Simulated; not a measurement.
# Li₄MoO₅: a superstructure and its bands

Li₄MoO₅, triclinic, space group P1̄ (No. 2), with a = 5.064 Å, b = 5.119 Å, c = 7.727 Å, α = 108.6°, β = 101.7° and γ = 101.5°. Its primitive cell is 10 times as large as that of a simpler lattice with two atoms a cell, if the elements that take turns on its sites are counted as one. The map shows how much of each wave vector k of the small cell the states hold. For this picture levels are drawn 160 meV wide (full width at half height); bright means much weight. Computed with LDA (a plane-wave cutoff of 420 eV and 6 × 6 × 4 k-points). Zero is the highest filled state on the path. Labels are those of the small cell's zone, taken as ideal and cubic; the true cell departs from that a little, so points that a cubic lattice makes alike can differ here.

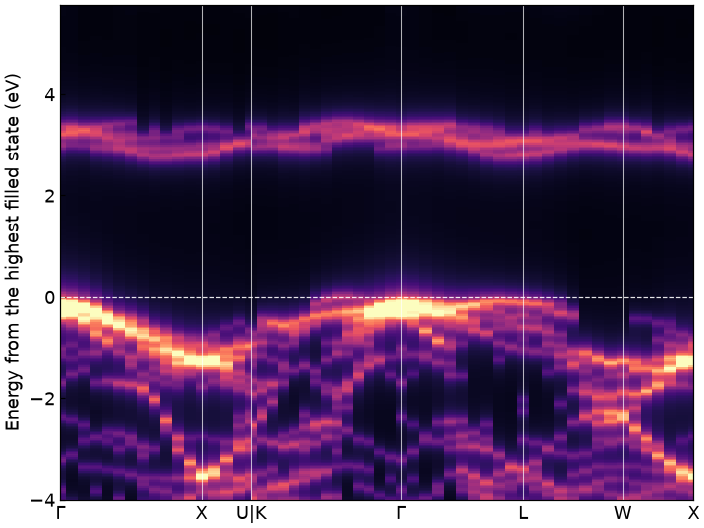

Between −4.0 eV and the highest filled state on the path, under 1 % of the weight lies in levels that hold at least 0.8 of a state (levels at one energy counted together), and 86 % in levels under half. In this range no band of the simple lattice runs through unbroken. Deeper bands aren't counted, and may be mixed less or more. The gap on this path is 2.77 eV.

Gaps from this functional are too small as a rule. At this cell the functional itself gives a pressure of −7 GPa. Spin–orbit coupling is left out.

Run time: 4.3 min on 4 threads of Intel Xeon Platinum 8488C (Sapphire Rapids), shared host (SCF, states at listed k-points, bands and DOS, LDA, spin-polarised, Li4MoO5, 20 atoms, k-mesh 6×6×4, cutoff 420 eV, dense mesh 8×8×6).
